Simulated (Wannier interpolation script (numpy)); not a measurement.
# PdRh: spin Hall effect against filling

PdRh in the trigonal space group R3̄m, a = 2.758 Å and c = 13.486 Å. The run is a PBE calculation with spin–orbit coupling in the unnamed code; Wannier functions (6 × 6 × 6 k-points) carry it to the 54 × 54 × 54 points of the sum, with Fermi occupations at 300 K. In σ^z_xy the upper letter is the direction of the spin, the lower ones those of current and field. The unit, (ħ/e) S/cm, gives half the numbers of ħ/2e. Here x lies along a and z along c.

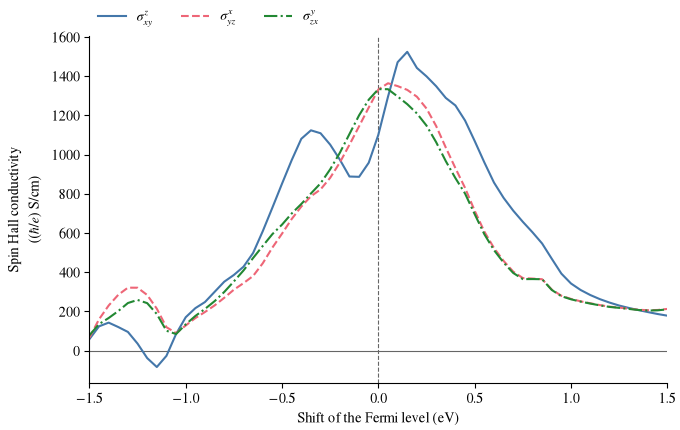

The component σ^z_xy of the neutral crystal, at zero shift, is 1100 (ħ/e) S/cm. It is sensitive to the filling: within 0.1 eV to either side it ranges from 887 to 1470 (ħ/e) S/cm. σ^z_xy changes sign at about −1.25 and −1.10 eV. σ^z_xy lies farthest from zero at +0.15 eV, with 1520 (ħ/e) S/cm. Other potentials or Wannier functions can move such values by a tenth or more. Small kinks in the curve can come from the finite mesh. The other components shown are σ^x_yz = 1330 and σ^y_zx = 1330 (ħ/e) S/cm at the Fermi level, so the response depends on how spin and current lie to the crystal axes. Moving along the axis means filling or emptying the same bands, so it only hints at what an alloy would do. This is the intrinsic part alone; skew scattering and side jump are left out. Whether PdRh takes this structure at room conditions isn't tested here.

Measured cost: 83 s on 2 threads of Arm Neoverse V2, shared host (Wannier interpolation script, sums over meshes up to 54×54×54, PBE, spin-orbit, PdRh, 2 atoms, k-mesh 6×6×6, cutoff 420 eV). The earlier runs whose files it reads are not counted.
